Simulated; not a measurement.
# V_Sr-S_Cl in SrCl2 (Fm-3m), charge −2, part 2 of 2

One charge state (−2) of a complex in SrCl2 (Fm-3m), run in a cell of 54 host atoms with 1 site emptied and S put on another atom's site.

Plane-wave PAW DFT, PBEsol; relaxation and single points of a defect supercell at fixed charge in a uniform background.

So far: Set-up; Relaxing the atoms, PBEsol.

### Step 2. Relaxing the atoms, PBEsol (continued)

Level of this step: plane-wave PAW DFT, PBEsol; relaxation of all atoms of a defect supercell at fixed charge in a uniform background.

The steps of the relaxation:

```
step  energy less that of the first step (eV)  largest force component (eV/Å)
   1                                   0.0000                          0.7028
   2                                  -0.5842                          0.4764
   3                                  -0.8513                          0.0648
   4                                  -0.8627                          0.0262
   5                                  -0.8648                          0.0303
   6                                  -0.8653                          0.0054
```

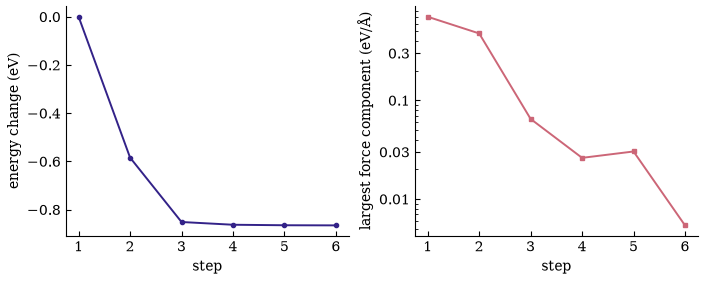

Energy and largest force along the relaxation.

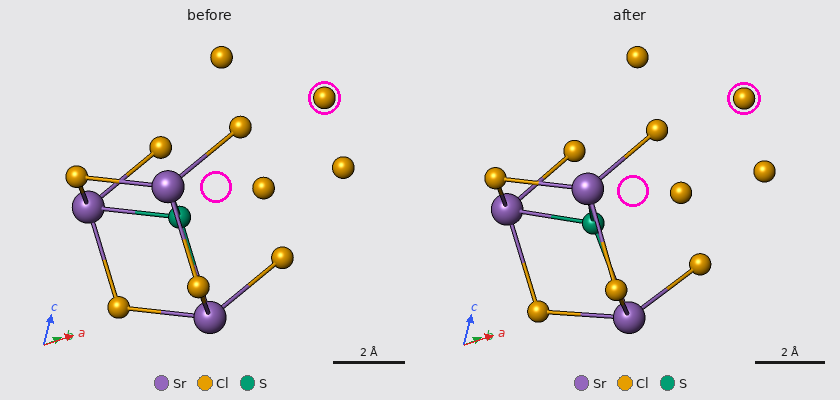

Before and after: the atoms that start within 5 Å of the centre. Cl44, which moves most, is ringed if it is among them. A ring with no atom in it marks the empty centre. Bonds to atoms that aren't drawn are left out.

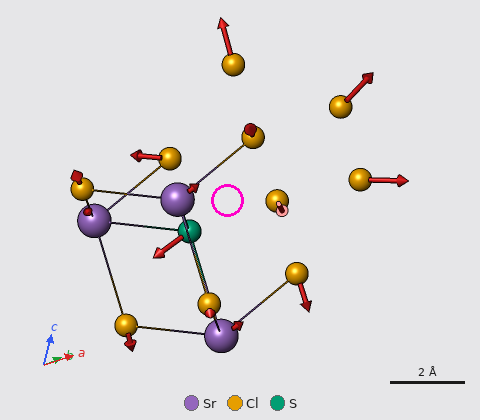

Displacements in the relaxation from the typed sites near the centre, exaggerated, the mean shift taken out; the longest in the cell stands for 0.20 Å. A ring marks the centre wherever it is empty. Bonds to atoms that aren't drawn are left out.

The atoms that moved most (Å, from the sites as typed, ahead of the random displacement, the mean shift of all atoms taken out):

| atom | dx | dy | dz | length |
| --- | --- | --- | --- | --- |
| Cl44 | 0.138 | 0.100 | 0.100 | 0.198 |
| Cl32 | -0.089 | 0.114 | 0.114 | 0.184 |
| S5 | -0.086 | -0.102 | -0.102 | 0.168 |
| Cl8 | 0.100 | 0.097 | -0.090 | 0.166 |
| Cl14 | 0.100 | -0.090 | 0.097 | 0.166 |
| Cl18 | 0.084 | -0.088 | -0.088 | 0.150 |
| Cl42 | -0.078 | -0.072 | 0.075 | 0.130 |
| Cl36 | -0.078 | 0.075 | -0.072 | 0.130 |

The largest force component ends at 0.0054 eV/Å, within the tolerance of 0.02 eV/Å. The energy fell by 0.87 eV, counted from the randomly displaced start.

The atoms nearest to the centre after the run:

```csv
atom,distance (Å)
S5,1.662
Cl42,2.972
Cl36,2.981
Cl18,2.996
Sr40,3.723
Sr34,3.730
Sr16,3.785
Cl14,3.918
Cl8,3.925
Cl32,3.940
```

### Step 3. Levels and charges at this geometry

The relaxed structure is kept and the sampling changed to a 2×2×2 shifted mesh. This run also reports how far each state near the gap is spread, and the spin density at the nuclei.

The sampling is now a 2×2×2 shifted mesh.

The input, qm2_M1.point/input.yaml:

```yaml
crystal:
  checkpoint: "../qm2_M1.relax.run"
  host: checkpoint
total_charge: -2
basis:
  ecutwfc: 420
  xc_grid: 2
hamiltonian:
  xc: pbesol
kpoints:
  mp_grid: { grid: [2, 2, 2], shift: [0.5, 0.5, 0.5] }
magnetization:
  spin_polarized: true
  initial_magnetization: 1
  spin_locking: { lock_magnetization: hard }
scf:
  occupations: { method: fermi_dirac, width: 0.01 }
  max_iter: 80
output:
  forces: true
  eigenvalues: true
  charged_corrections:
    epsilon: 3.02
    static_epsilon: 7.8
    defect_position: [0.4375, 0.291667, 0.625]
  eigenstates: { localisation: true }
  populations: true
  efg: {}
checkpoint:
  read: "../qm2_M1.relax.run"
  write: "../qm2_M1.point.run"
  compress: false
  write_wavefunctions: false
  write_every: 100000
```

On the command line:

```sh
dft run input.yaml --threads 4 --pin off --max-ram 14131MiB --backend cpu --events-out ev --progress --plain --runs-dir out
```

Numbers of over 12 decimals in the logs are rounded to 6 here.

The log of the run:

```text
[...]
Warning: at least one further symmetry operation maps every atom of the structure, as the run holds it, onto an atom to within 2.17e-5 (fractional), and is not used: no operation is sought that the atoms, as the run holds them, miss by more than 2.00e-5, [...]
crystal.checkpoint: the structure is that of <dir>, a `relax` run, at its step 6: its result, under pbesol at a charge of -2 e; 53 atoms read, 0 with a starting moment; crystal.structure_sha256 for this input is
Sr: output.efg is read without spin–orbit coupling, which moves field gradients at and beside such atoms by some per cent and up to a factor of two; PAW files take it under magnetization.noncollinear and magnetization.spin_orbit
[...]
Crystal: 53 atoms, lattice volume = 1483.219 Å³
Basis set: ecut = 420 eV, 29085 PW (Γ), exchange–correlation on 144×200×200 points (8 copies of the dense FFT grid, shifted against one another)
Bands: 265, of which v1, the nominal top of the filled ones, is band 212 counted from 1 (211 counted from 0)
Symmetry: 1 space group operations
[...]
k-points: 4 of 8 (time reversal used)
[...]
Stability of the state it starts from, as read at its close in the collinear treatment: not read negative (Ritz values of 1 − χ₀K, real part plus size of imaginary part, from 0.87 to 1.3, by its mixing steps under no symmetry); [...]
Starting moments: Σ|m| = 1 μB on 53 of 53 sites; this step starts from the density that it was given
[...]
iter 1 solved again at ethr=1.46e-7 eV; its pass at ethr=3.10e-3 eV (dr2=6.17e-4 eV) is discarded
[...]
SCF iter   5: F=-97497.187078 eV  HF=-97497.187078 eV  |F-HF|=8.51e-9  |Δ(HF+E_count)|=   1.21e-7  Δρ=2.53e-7 (↑1.89e-7 ↓2.53e-7)  dr2=4.15e-9  dr2_m=1.81e-10  M=1.000 μB ∫|m|=1.081 μB  ethr=1.09e-11  ⟨swp⟩=4.4  Hψ=5302  notcnv=0
SCF 1 converged in 5 iterations: F = -97497.187078 eV  dr2 = 4.15e-9
[...]
SCF converged after 5 iterations
Magnetization: 1.0000 μB (212.0000 up, 211.0000 down)
Absolute magnetization: 1.0792 μB (∫|ρ↑−ρ↓|, with the PAW one-centre terms)
[...]
Per-site moments (μB) at R_I (Å): [(0.000447934, 1.207383), (6.706784837166543e-5, 1.231298), (7.795751842335606e-6, 1.220845), [... 50 left out ...]
Free energy (F): -97497.187078 eV
[...]
Internal energy: -97497.187078 eV  (E = F + TS)
E sigma→0 (E₀):  -97497.187078 eV
Fermi energy:    4.385788 (↑ 6.127913, ↓ 4.385788) eV
[...]
--- Forces (eV/Å), atoms counted from 1 ---
  atom   1  Sr     0.00018207     0.00273320    -0.00202780
  atom   2  Cl     0.00192967     0.00257384     0.00127517
  [... 2 atoms left out ...]
  atom   5  S     -0.00635420     0.00633323     0.00597995
  [... 2 atoms left out ...]
  atom   8  Cl     0.00110371     0.00169165     0.00292179
  [... 5 atoms left out ...]
  atom  14  Cl     0.00112777     0.00299237     0.00187389
  [... 1 atom left out ...]
  atom  16  Sr     0.00375026    -0.00355462    -0.00333895
  [... 1 atom left out ...]
  atom  18  Cl    -0.00525530    -0.00318341    -0.00326822
  [... 13 atoms left out ...]
  atom  32  Cl     0.00111485     0.00224270     0.00209058
  [... 1 atom left out ...]
  atom  34  Sr     0.00126889     0.00103812    -0.00092350
  [... 1 atom left out ...]
  atom  36  Cl    -0.00172765    -0.00362716    -0.00073491
  [... 3 atoms left out ...]
  atom  40  Sr     0.00146279    -0.00120367     0.00138376
  [... 1 atom left out ...]
  atom  42  Cl    -0.00151069    -0.00084855    -0.00342817
  [... 11 atoms left out ...]
  max |Σ_I F_I| component: 1.21e-5 eV/Å
--- PAW observables at the nuclei: V_zz in 10²¹ V/m², potentials from the cell's mean, atoms counted from 1 ---
  [... 8 lines on atoms farther from the defect left out ...]
  atom   5  S  V_zz =   +29.837286   η = 0.0011   by run symmetry: allowed
            electrostatic potential = -1631.728820 V   contact ρ = 19703.442917 e/Å³   contact ρ_s (e/Å³): all electrons +0.120189, valence +0.353096
  [... 4 lines on atoms farther from the defect left out ...]
  atom   8  Cl V_zz =    -3.766573   η = 0.0181   by run symmetry: allowed
[...]
atom  14  Cl V_zz =    -3.766386   η = 0.0181   by run symmetry: allowed
[...]
atom  16  Sr V_zz =    +4.224458   η = 0.6998   by run symmetry: allowed
[...]
atom  18  Cl V_zz =    -3.211446   η = 0.0155   by run symmetry: allowed
[...]
atom  32  Cl V_zz =    -3.689938   η = 0.0045   by run symmetry: allowed
[...]
atom  34  Sr V_zz =    -2.295813   η = 0.8567   by run symmetry: allowed
[...]
atom  36  Cl V_zz =    -3.278905   η = 0.0738   by run symmetry: allowed
[...]
atom  40  Sr V_zz =    -2.296842   η = 0.8570   by run symmetry: allowed
[...]
atom  42  Cl V_zz =    -3.279263   η = 0.0740   by run symmetry: allowed
[...]
--- Charged-cell corrections in eV (Makov–Payne, q = -2.000 e, ε = 3.020 of the electrons, 7.800 with the ions) ---
[...]
E_corr1          = +2.344953  (monopole, q²α_M/2εL)
  F Makov-Payne    = n/a  (the rows are of the electrons' constant alone; dft place-levels tells what screens the charge)
[...]
--- Band table (eV; the first three rows and the last of 8) ---
[...]
[... further k-points left out ...]
--- Löwdin populations: 53 sites ---
  site symbol       q [e]    m [muB]
     0     Sr      8.3681     0.0001
     1     Cl      7.7255     0.0000
  [... 2 atoms left out ...]
     4      S      6.7348     0.9109
  [... 2 atoms left out ...]
     7     Cl      7.7238     0.0000
  [... 5 atoms left out ...]
    13     Cl      7.7238     0.0000
  [... 1 atom left out ...]
    15     Sr      8.3729    -0.0011
  [... 1 atom left out ...]
    17     Cl      7.7163     0.0138
  [... 13 atoms left out ...]
    31     Cl      7.7272     0.0003
  [... 1 atom left out ...]
    33     Sr      8.3764    -0.0014
  [... 1 atom left out ...]
    35     Cl      7.7137     0.0141
  [... 3 atoms left out ...]
    39     Sr      8.3764    -0.0014
  [... 1 atom left out ...]
    41     Cl      7.7137     0.0141
  [... 11 atoms left out ...]
  spilling = 0.009031 (of n_electrons = 423.000000)
```

Elapsed: 2.2 min, on 4 threads of Intel Xeon Platinum 8488C (Sapphire Rapids), shared host; peak memory 7.3 GiB.

Under PBEsol at a 2×2×2 shifted mesh the largest force component on this structure is 0.01 eV/Å.

From eigenstates.tsv, first k-point; energies on the run's zero. The participation number counts the atoms that a state is spread over, of 53; bands count from 0.

```csv
spin,band,energy (eV),occupation,participation,largest share on,share
down,205,2.885,1.00,7.5,Cl44,0.31
down,206,2.992,1.00,11.3,Cl8,0.17
down,207,3.013,1.00,8.0,Cl32,0.29
down,208,3.128,1.00,9.9,Cl44,0.20
down,209,4.034,1.00,1.9,S5,0.73
down,210,4.044,1.00,1.9,S5,0.73
down,211,4.723,0.00,1.5,S5,0.81
down,212,8.542,0.00,51.4,Cl20,0.02
down,213,8.685,0.00,40.2,Sr19,0.06
down,214,8.699,0.00,33.8,Sr45,0.07
down,215,8.701,0.00,35.3,Sr1,0.06
up,206,2.987,1.00,11.3,Cl8,0.17
up,207,3.008,1.00,7.5,Cl32,0.31
up,208,3.108,1.00,8.9,Cl44,0.24
up,209,3.384,1.00,2.8,S5,0.59
up,210,3.771,1.00,2.0,S5,0.70
up,211,3.781,1.00,2.0,S5,0.70
up,212,8.537,0.00,51.5,Cl20,0.02
up,213,8.684,0.00,40.4,Sr19,0.06
up,214,8.698,0.00,33.9,Sr45,0.07
up,215,8.698,0.00,35.6,Sr1,0.06
up,216,8.802,0.00,44.8,Sr31,0.05
```

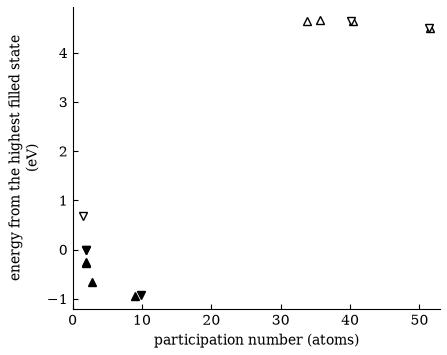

States next to the filling edge at the first k-point: energy against spread. Filled marks are occupied, open marks empty; triangles up and down are the spins.

Under PBEsol at the first k-point of a 2×2×2 shifted mesh, the highest filled state is spin down, spread over 2 of 53 atoms, and the lowest empty one, 0.68 eV above it, is spin down, spread over 2 of 53 atoms.

Löwdin populations of the atoms near the centre, and their excess over far atoms of the same element, which can also hold differences between inequivalent host sites (the log counts sites from 0):

```csv
atom,distance from the centre (Å),electrons,excess
S5,1.66,6.735,-
Cl42,2.97,7.714,-0.008
Cl36,2.98,7.714,-0.008
Cl18,3.00,7.716,-0.005
Sr40,3.72,8.376,0.009
Sr34,3.73,8.376,0.009
Sr16,3.78,8.373,0.006
Cl14,3.92,7.724,0.002
```

The largest moments in the atoms' spheres: S5 0.69, Cl15 0.02, Cl9 0.02, Cl42 0.02, Cl36 0.02, Cl33 0.02 μB.

Isotropic hyperfine couplings from the contact spin densities (Fermi contact term with core polarisation, no dipolar part), the largest:

```
atom  isotope  distance from the centre (Å)  contact spin density (e/Å³)  A (MHz)
  S5      33S                          1.66                        0.120      6.1
Cl42     35Cl                          2.97                       0.0640      4.2
Cl36     35Cl                          2.98                       0.0640      4.2
Cl18     35Cl                          3.00                       0.0611      4.0
Cl15     35Cl                          4.54                       0.0604      3.9
 Cl9     35Cl                          4.55                       0.0604      3.9
Cl33     35Cl                          4.54                       0.0590      3.8
Sr34     87Sr                          3.73                      -0.0778      2.2
Sr40     87Sr                          3.72                      -0.0778      2.2
Sr16     87Sr                          3.78                      -0.0590      1.7
```

### Step 4. What came out

```json
{
  "charge": "−2",
  "total moment": "1.00 μB, locked in the input",
  "energy gained in the first finished relaxation of this state as set up": "0.87 eV, from the randomly displaced start",
  "largest displacement from the ideal sites": "0.20 Å",
  "atoms nearest to the centre": "S 1.66, Cl 2.97, Cl 2.98, Cl 3.00, Sr 3.72, Sr 3.73, Sr 3.78 Å",
  "highest filled state at the first k-point": "spin down, spread over 2 of 53 atoms",
  "lowest empty state at the first k-point": "0.68 eV above it, spin down, spread over 2 of 53 atoms",
  "largest moment in an atom's sphere": "0.69 μB on S5",
  "largest contact hyperfine coupling": "6.1 MHz (33S, S5)"
}
```

In words: At charge −2 the cell relaxes by 0.87 eV from its start (a figure that depends in part on that start) in its first finished relaxation; after the last one (PBEsol) atoms stand up to 0.20 Å from the ideal sites; at the first k-point the highest filled state is spread over 2 of 53 atoms and the lowest empty one lies 0.68 eV above it. The energy fell by 0.865 eV from the randomly displaced start; against the sites as typed, Cl44 ends farthest off, by 0.20 Å, once the mean shift is taken out. Limits: PBEsol makes the gap too small and tends to spread out bound carriers.

[Logs are printed without paths, hosts, clocks, repeated set-up lines and the standing remarks that a program may print on its own settings, such as how far it seeks lower states.]

[Hosts, paths, dates, database ids (printed as entryN), source tags and the programs' standing remarks are cut or masked in the printed files.]

[A defect's name tells the site on which it was built; relaxed atoms can leave that site.]

[For some hosts the program warned that the k-mesh of the response run may be too coarse for force constants and the static dielectric constant; such warnings are not shown here.]
